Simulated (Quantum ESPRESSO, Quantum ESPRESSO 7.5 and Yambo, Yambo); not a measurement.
# MgF2 (Sellaite): G0W0 on several meshes in Yambo

How does the mesh move the gap of MgF2 (Sellaite)?

Main program and level: Quantum ESPRESSO 7.5 and Yambo 5.3.0; PBE and many-body steps on it, plane waves.

## Step 1: Set-up

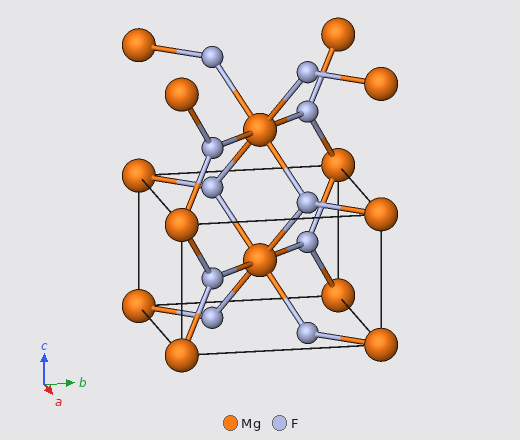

Start, viewed slightly off an axis; magnesium orange, fluorine light blue. 1×1×2 cells are drawn. Some periodic images of atoms are drawn too.

The cell and positions come from the Crystallography Open Database and are kept as given unless a step says otherwise.

## Step 2: Empty states on the mesh, 4×4×4 mesh, 296 bands

This step: Quantum ESPRESSO 7.5; DFT, PBE, plane waves, norm-conserving pseudopotentials.

The sums over transitions need many empty states on a uniform mesh; this step solves for them.

Contents of pw.in:

```
&control
  calculation = 'nscf'
  prefix = 'x'
  outdir = 'o'
  pseudo_dir = 'pseudo'
/
&system
  ibrav = 0
  nat = 6
  ntyp = 2
  ecutwfc = 76.0
  nbnd = 296
  force_symmorphic = .true.
/
&electrons
  conv_thr = 1e-9
  electron_maxstep = 80
  diago_full_acc = .true.
  diago_thr_init = 5e-6
/
ATOMIC_SPECIES
  Mg 24.305 Mg.upf
  F 18.998 F.upf
CELL_PARAMETERS angstrom
  4.6250000000 0.0000000000 0.0000000000
  0.0000000000 4.6250000000 0.0000000000
  0.0000000000 0.0000000000 3.0520000000
ATOMIC_POSITIONS crystal
  Mg 0.0000000000 0.0000000000 0.0000000000
  Mg 0.5000000000 0.5000000000 0.5000000000
  F 0.3030000000 0.3030000000 0.0000000000
  F 0.1970000000 0.8030000000 0.5000000000
  F 0.6970000000 0.6970000000 0.0000000000
  F 0.8030000000 0.1970000000 0.5000000000
K_POINTS automatic
  4 4 4 0 0 0
```

On the command line:

```bash
OMP_NUM_THREADS=1 mpirun -n 4 pw.x -nk 4 -in pw.in > pw.out
```

The program printed:

```text
Program PWSCF v.7.5 starts

     This program is part of the open-source Quantum ESPRESSO suite
     for quantum simulation of materials; please cite
         "P. Giannozzi et al., J. Phys.:Condens. Matter 21 395502 (2009);
         "P. Giannozzi et al., J. Phys.:Condens. Matter 29 465901 (2017);
         "P. Giannozzi et al., J. Chem. Phys. 152 154105 (2020);
     in publications or presentations arising from this work. More details at

     Atomic positions and unit cell read from directory:
     o/x.save/

     Message from routine setup:
[...]
k = 0.0000 0.0000-0.7577 (  4944 PWs)   bands (ev):

[...]
[... 25 further rows ...]
   141.4233 141.4233 141.5998 141.5998 142.2993 142.2993 143.8337 143.8337
   144.2195 144.2195 144.5381 144.5381 145.2051 145.2051 146.7279 146.7279

          k = 0.0000 0.2500 0.0000 (  4916 PWs)   bands (ev):

     [... further k-points ...]

     highest occupied, lowest unoccupied level (ev):     2.4127    9.5641

     XML data file, pseudopotentials, collected wavefunctions

=------------------------------------------------------------------------------=
   JOB DONE.
=------------------------------------------------------------------------------=
```

Wall time 1.7 min (4 MPI ranks of Arm Neoverse V1, shared host); peak memory 0.72 GiB.

Numbers from this step:

| Quantity | Value |
| --- | --- |
| gap | 7.151 eV |
| k of the valence top | 0, 0, 0 |
| k of the conduction bottom | 0, 0, 0 |
| least direct gap | 7.151 eV |
| k points computed | 21 |
| lowest point of the top converged band, above the valence top | 143.5006 eV |

On this mesh the gap is 7.151 eV.

The density comes from a self-consistent run that is not shown.

## Step 3: Conversion and set-up

This step: Yambo 5.3.0; conversion and set-up on PBE, plane waves, norm-conserving pseudopotentials.

The states are converted to the many-body program's format and the q mesh is built.

On the command line:

```bash
(cd o/x.save; p2y > p2y.log; mv SAVE ../..); yambo > setup.log
```

The program printed:

```text
 Yambo, version 5.3.0

 [02] CORE Variables Setup
 =========================

  [02.01] Unit cells
  ==================

  Cell kind             :  Unknown
  Atoms in the cell     :  Mg  F
  number of Mg atoms    :  2
  number of F  atoms    :   4

  List of atomic masses
  Mass of Mg    :  24.30500
  Mass of F     :  18.99800

  List of atomic coordinates    : [cc]
  Mg1       :  0.000000  0.000000  0.000000  order 1
  Mg2       :  4.369992  4.369992  2.883722  order 2
  F1       :  2.648215  2.648215  0.000000  order 3
  F2       :  1.721777  7.018207  2.883722  order 4
[...]
K/Q-points units:
 rlu = crystal or reduced units; cc = cartesian coordinates; iku = interal k-units

 Q [ 1]         [rlu]:  0.000000  0.000000  0.000000
 Q [ 2]         [rlu]:  0.000000  0.000000  0.250000
 Q [ 3]         [rlu]:  0.000000  0.000000 -0.500000
[...]
Q [ 8]         [rlu]:  0.000000 -0.500000  0.250000
 Q [ 9]         [rlu]:  0.000000 -0.500000 -0.500000
 Q [10]         [rlu]:  0.250000  0.250000  0.000000
     [... 9 further rows ...]
 Q [20]         [rlu]: -0.250000  0.250000 -0.250000
 Q [21]         [rlu]: -0.250000  0.250000  0.500000

  [03.01] X indexes
  =================

   [03.01.01] Sigma indexes
   ========================

 [06] Game Over & Game summary
```

## Step 4: 4×4×4

Now the one-shot GW correction: screening in the RPA, then the self-energy of the levels asked for.

This step: G0W0 on PBE, plane waves, norm-conserving pseudopotentials.

Contents of gw2.in:

```
HF_and_locXC
gw0
dyson
ppa
em1d
rim_cut
RandQpts= 1000000
RandGvec= 1 RL
EXXRLvcs= 76 Ry
VXCRLvcs= 304 Ry
Chimod= "HARTREE"
% BndsRnXp
 1 | 135 |
%
NGsBlkXp= 10 Ry
% LongDrXp
 1 | 1 | 1 |
%
% GbndRnge
 1 | 135 |
%
DysSolver= "n"
ExtendOut
PPAPntXp= 27.21138 eV
% QPkrange
 1 | 1 | 23 | 26 |
%
```

On the command line:

```bash
OMP_NUM_THREADS=1 mpirun -n 4 yambo -F gw2.in -J gw2 -C gw2 > gw2.log
```

The program printed:

```text
 Yambo, version 5.3.0

 [02] CORE Variables Setup
 =========================

  [... cell, symmetries and grids as in the set-up ...]

  [02.05] Energies & Occupations
  ==============================

  [X] === General ===
  [X] Electronic Temperature                        :  0.000000  0.000000 [eV K]
  [X] Bosonic    Temperature                        :  0.000000  0.000000 [eV K]
  [X] Finite Temperature mode                       : no
  [X] El. density                                   :  0.73525E+24 [cm-3]
  [X] Fermi Level                                   :  2.412668 [eV]

  [X] === Gaps and Widths ===
  [X] Conduction Band Min                           :  7.151464 [eV]
  [X] Valence Band Max                              :  0.000000 [eV]
  [X] Filled Bands                                  :  24
  [X] Empty Bands                                   :   25  296
  [X] Direct Gap                                    :  7.151464 [eV]
  [X] Direct Gap localized at k                     :  1
  [X] Indirect Gap                                  :  7.151464 [eV]
  [X] Indirect Gap between kpts                     :  1  1
  [X] Last valence band width                       :  0.845480 [eV]
  [X] 1st conduction band width                     :  6.210616 [eV]

 [03] Transferred momenta grid and indexing
 ==========================================

 IBZ Q-points                                      :  21
 BZ  Q-points                                      :   64

 K/Q-points units:
 rlu = crystal or reduced units; cc = cartesian coordinates; iku = interal k-units

 Q [ 1]         [rlu]:  0.000000  0.000000  0.000000
 Q [ 2]         [rlu]:  0.000000  0.000000  0.250000
 Q [ 3]         [rlu]:  0.000000  0.000000 -0.500000
 Q [ 4]         [rlu]:  0.000000  0.250000  0.000000
 Q [ 5]         [rlu]:  0.000000  0.250000  0.250000
 Q [ 6]         [rlu]:  0.000000  0.250000 -0.500000
 Q [ 7]         [rlu]:  0.000000 -0.500000  0.000000
 Q [ 8]         [rlu]:  0.000000 -0.500000  0.250000
 Q [ 9]         [rlu]:  0.000000 -0.500000 -0.500000
 Q [10]         [rlu]:  0.250000  0.250000  0.000000
     [... 9 further rows ...]
 Q [20]         [rlu]: -0.250000  0.250000 -0.250000
 Q [21]         [rlu]: -0.250000  0.250000  0.500000

 [04] Coloumb potential Random Integration (RIM)
 ===============================================

  [04.01] RIM initialization
  ==========================

  * Diagonal components only detected *

  8 x (sBL volume)        :  0.070379 [a.u.]
  sBZ random points       :  1000000
  Points outside the sBZ  :   7992674
  RL volume               :  0.563034 [a.u.]
  Integrated volume       :  0.563551 [a.u.]

  [04.02] RIM integrals
  =====================

  Gamma point sphere radius             :  0.074891 [a.u.]
  Points outside the sphere             :   799783
  [Int_sBZ(q=0) 1/q^2]*(Vol_sBZ)^(-1/3) =:  7.529500
                                 should be <:  7.795600

  Summary of Coulomb integrals for non-metallic bands |Q|[au] RIM/Bare

  Q [1] 0.100000E-4 0.965865 * Q [4] 0.179725 0.947720
  Q [19] 0.254170 0.992136 * Q [10] 0.254170 0.991286
  Q [2] 0.272356 1.183800 * Q [5] 0.326311 1.093617
  Q [7] 0.359451 0.991474 * Q [11] 0.372532 1.055043
  Q [20] 0.372532 1.055038 * Q [13] 0.401878 0.995020
  Q [8] 0.450979 1.022924 * Q [14] 0.485473 1.016991
  Q [16] 0.508340 0.998172 * Q [3] 0.544711 1.045632
  Q [6] 0.573595 1.037236 * Q [17] 0.576704 1.008570
  Q [12] 0.601093 1.030719 * Q [21] 0.601093 1.031385
  Q [9] 0.652622 1.022178 * Q [15] 0.676917 1.019030
  Q [18] 0.745064 1.013318

 [WARNING] [Xp] User bands 1-135 break level degeneracy

 [05] Dipoles
 ============

  [05.01] Setup: observables and procedures
  =========================================

  [WARNING] [x,Vnl] slows the Dipoles computation. To neglect it rename the ns.kb_pp file

 [06] Dynamic Dielectric Matrix (PPA)
 ====================================

 [WR./gw2//ndb.pp]---------------------------------------------------------------
  Brillouin Zone Q/K grids (IBZ/BZ)                :   21   64   21   64
  RL vectors                                       :   6217 [WF]
  Coulomb cutoff potential                         : none
  Electronic Temperature                           :  0.000000 [K]
  Bosonic    Temperature                           :  0.000000 [K]
  PPA    diel. fun.  energies                      : Perdew, Burke & Ernzerhof(X)+Perdew, Burke & Ernzerhof(C)
  wavefunctions                                    : Perdew, Burke & Ernzerhof(X)+Perdew, Burke & Ernzerhof(C)
  Global Gauge                                     : length
  X matrix size                                    :  257
  X band range                                     :    1  135
  X e/h energy range                               : -1.000000 -1.000000 [eV]
  X Time ordering                                  : R
  X Hxc Kernel                                     : HARTREE
  X Drude frequency                                :  0.000000  0.000000
  X poles                                          :  100.0000 [o/o]
  RL vectors in the sum                            :   6217
  [r,Vnl] included                                 : yes
  Field direction                                  :  0.577350E-5  0.577350E-5  0.577350E-5
  BZ energy Double Grid                            : no
  BZ energy DbGd points                            : 0
  BZ Q point size factor                           : -1.000000
  X Optical Averaged directions                    : none

 [07] Local Exchange-Correlation + Non-Local Fock
 ================================================

 [VXC] Plane waves :   39381
 [EXS] Plane waves :   4937

 QP @ state[ 1 ] K range:  1  1
 QP @ state[ 1 ] b range:  23  26

 [xc] Functional : Perdew, Burke & Ernzerhof(X)+Perdew, Burke & Ernzerhof(C)
 [xc] LIBXC used to calculate xc functional
  PP Number of Atomic Species                      :  2
  NLCC RL compoments                               :   39381
  PP Number of Atomic Species                      :  2
  NLCC RL compoments                               :   39381

 [xc] E_xc :  -34.71706 [Ha]
      E_xc :  -69.43412 [Ry]

  Local XC kind (lXC) : Perdew, Burke & Ernzerhof(X)+Perdew, Burke & Ernzerhof(C)
  Non-Local XC kind (nlXC) : Hartree-Fock

  Corrections @ K [1] :  [eV]
 <23|nlXC|23> = -30.85452  0.13561E-16 <23|lXC|23> = -23.17976  0.000000
 <24|nlXC|24> = -31.03067  0.84255E-18 <24|lXC|24> = -23.22993  0.000000
 <25|nlXC|25> = -6.598233  0.18208E-18 <25|lXC|25> = -11.04286  0.000000
 <26|nlXC|26> = -5.042689  0.24037E-18 <26|lXC|26> = -10.20882 -0.18882E-15

 [08] Dyson equation: Newton solver
 ==================================

  [08.01] G0W0 (W PPA)
  ====================

  [  GW  ] Bands range     :    1  135
  [GW/PPA] G damping       :  0.100000 [eV]

  QP @ state[ 1 ] K range:  1  1
  QP @ state[ 1 ] b range:  23  26

   Sc/G bands                                       :    1  135
   Sc/G damping                                     :  0.100000 ev
   Sc bands terminator                              : no
   Sx RL components                                 :   4937

   QP @ state[ 1 ] K range                          :  1  1
   QP @ state[ 1 ] b range                          :  23  26
   GF energies kind                                 : Perdew, Burke & Ernzerhof(X)+Perdew, Burke & Ernzerhof(C)
   GF WF`s kind                                     : Perdew, Burke & Ernzerhof(X)+Perdew, Burke & Ernzerhof(C)
   Xs energies kind                                 : Perdew, Burke & Ernzerhof(X)+Perdew, Burke & Ernzerhof(C)
   Xs WF`s kind                                     : Perdew, Burke & Ernzerhof(X)+Perdew, Burke & Ernzerhof(C)

 [11] Game Over & Game summary
```

Numbers from this step:

| Property | Result |
| --- | --- |
| G0W0 gap on the points computed | 11.12 eV |
| starting gap on the mesh | 7.151 eV |
| k of the valence top | 0, 0, 0 |
| k of the conduction bottom | 0, 0, 0 |
| least direct G0W0 gap on the computed points | 11.12 eV |
| Z at the valence top | 0.8329 |
| Z at the conduction bottom | 0.8987 |

The gap on the mesh goes from 7.15 eV to 11.12 eV, a correction of +3.97 eV.

## Step 5: Empty states on the mesh, 2×2×4 mesh, 135 bands

This step: Quantum ESPRESSO 7.5; DFT, PBE, plane waves, norm-conserving pseudopotentials.

Changes to pw.in since step 2:

```diff
@@ -11,3 +11,3 @@
   ecutwfc = 76.0
-  nbnd = 296
+  nbnd = 135
   force_symmorphic = .true.
@@ -35,2 +35,2 @@
 K_POINTS automatic
-  4 4 4 0 0 0
+  2 2 4 0 0 0
```

On the command line:

```bash
OMP_NUM_THREADS=1 mpirun -n 4 pw.x -nk 4 -in pw.in > pw.out
```

The program printed:

```text
[banner, memory and clock lines left out]
Program PWSCF v.7.5 starts

     Atomic positions and unit cell read from directory:
     o/x.save/

     Message from routine setup:
     using ibrav=0 with symmetry is DISCOURAGED, use correct ibrav instead

     G-vector sticks info

     bravais-lattice index     =            0
     lattice parameter (alat)  =       8.7400  a.u.
     unit-cell volume          =     440.5595 (a.u.)^3
     number of atoms/cell      =            6
     number of atomic types    =            2
     number of electrons       =        48.00
[...]
[... 5 further rows ...]
[...]
78.5264  78.6496  78.6496  78.7541  80.0232  81.0598  81.0598

          k = 0.0000 0.0000-0.7577 (  4944 PWs)   bands (ev):

[...]
49.0146  49.0146  49.1009  49.1009  52.5632  52.5632  53.6891  53.6891
     [... 5 further rows ...]
    72.8681  72.8681  74.6297  74.6297  76.0651  76.0651  76.5184  76.5184
    78.7823  78.7823  79.5498  79.5498  80.3944  80.3944  81.8543

          k = 0.0000-0.5000 0.0000 (  4916 PWs)   bands (ev):

     [... further k-points ...]

     highest occupied, lowest unoccupied level (ev):     2.4127    9.5641

     XML data file, pseudopotentials, collected wavefunctions
```

Run time: 17 s. Hardware: 4 MPI ranks; peak memory 0.43 GiB; 66 s of CPU time.

Numbers from this step:

```
gap                                                           : 7.151 eV
k of the valence top                                          : 0, 0, 0
k of the conduction bottom                                    : 0, 0, 0
least direct gap                                              : 7.151 eV
k points computed                                             : 9
lowest point of the top converged band, above the valence top : 77.7369 eV
```

On this mesh the gap is 7.151 eV.

## Step 6: Conversion and set-up

This step: Yambo 5.3.0; conversion and set-up on PBE, plane waves, norm-conserving pseudopotentials.

On the command line:

```bash
(cd o/x.save; p2y > p2y.log; mv SAVE ../..); yambo > setup.log
```

The program printed:

```text
 Yambo, version 5.3.0

 [02] CORE Variables Setup
 =========================

  [02.01] Unit cells
  ==================

  Cell kind             :  Unknown
  Atoms in the cell     :  Mg  F
  number of Mg atoms    :  2
  number of F  atoms    :   4

  List of atomic masses
  Mass of Mg    :  24.30500
  Mass of F     :  18.99800

  List of atomic coordinates    : [cc]
  Mg1       :  0.000000  0.000000  0.000000  order 1
  Mg2       :  4.369992  4.369992  2.883722  order 2
  F1       :  2.648215  2.648215  0.000000  order 3
  F2       :  1.721777  7.018207  2.883722  order 4
[...]
==========================================

 IBZ Q-points                                      :   9
 BZ  Q-points                                      :  16

 K/Q-points units:
 rlu = crystal or reduced units; cc = cartesian coordinates; iku = interal k-units

 Q [1]          [rlu]:  0.000000  0.000000  0.000000
 Q [2]          [rlu]:  0.000000  0.000000  0.250000
 Q [3]          [rlu]:  0.000000  0.000000 -0.500000
[...]
Q [8]          [rlu]: -0.500000 -0.500000  0.250000
 Q [9]          [rlu]: -0.500000 -0.500000 -0.500000

  [03.01] X indexes
  =================

   [03.01.01] Sigma indexes
   ========================

 [06] Game Over & Game summary
```

[end of part 1 of 2]

[Paths, hosts, dates, memory and timing lines, banners, echoed tables and standing remarks are left out of the program output.]

[Logs are printed without paths, hosts, clocks, repeated set-up lines and the standing remarks that a program may print on its own settings, such as how far it seeks lower states.]

[Runs of the session that timed out or met a known fault of the program may be left out.]

[Hosts, paths, dates, database ids (printed as entryN), source tags and the programs' standing remarks are cut or masked in the printed files.]
